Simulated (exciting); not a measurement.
# The O K absorption edge of YOF: the core exciton

YOF (space group P4/nmm, No. 129); a = 3.832 Å and c = 5.447 Å. The absorbing O atom has four Y at 2.24 Å, four O at 2.71 Å and two F at 2.72 Å as nearest neighbours. The all-electron program exciting solved the Bethe–Salpeter equation for the O K edge on LDA bands, with 38 empty bands on 4 × 4 × 2 k-points and a Lorentzian half width of 0.45 eV. One curve leaves out the interaction between the excited electron and the core hole.

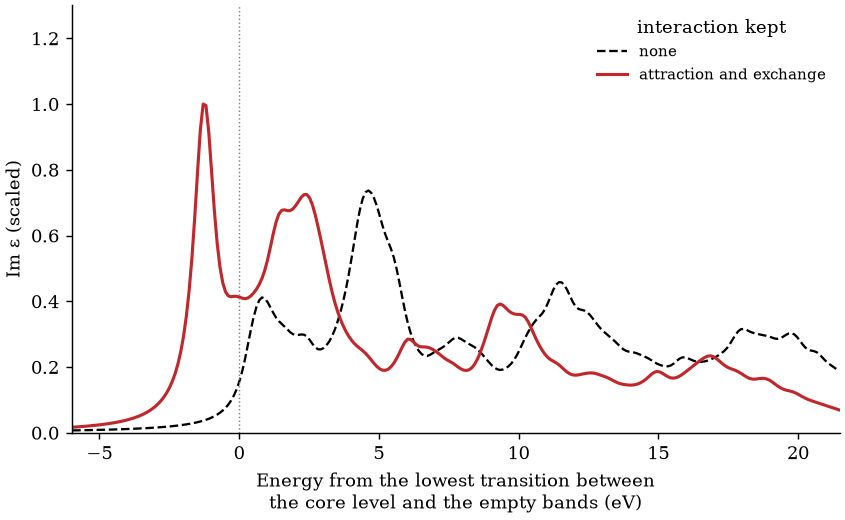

In the range drawn the curve without any interaction is highest at 4.6 eV, the one with the full interaction at −1.2 eV. Of the absorption drawn, the part below 3 eV rises from 16 to 45 %: the attraction between the electron and the hole moves weight down. The maximum at −1.2 eV lies under the onset: there the electron is bound to the core hole. On 32 k-points such energies aren't converged. With 32 k-points the small features at higher energy aren't all real. The computed onset is no measured edge energy, so only energy differences are shown. The run says nothing on whether this crystal structure is the stable one.

Measured cost of this study's runs, whether or not they are used above (exciting, LDA, LAPW, YOF, 6 atoms), on shared hosts:

| run | k-mesh | empty bands | hardware | runs | wall time |
| --- | --- | --- | --- | --- | --- |
| SCF | 4×4×3 | – | 2 MPI ranks of Arm Neoverse V1 | 2 | 1.7 to 1.9 min each |
| core-level BSE | 4×4×2 | 38 | 2 MPI ranks of Arm Neoverse V1 | 1 | 22 min |
| independent-particle core spectrum, from stored matrix elements | 4×4×2 | 38 | 2 threads of Arm Neoverse V1 | 1 | 3 s |

Each time is that of one step. Some steps read the files of earlier runs, which need not all be listed here.
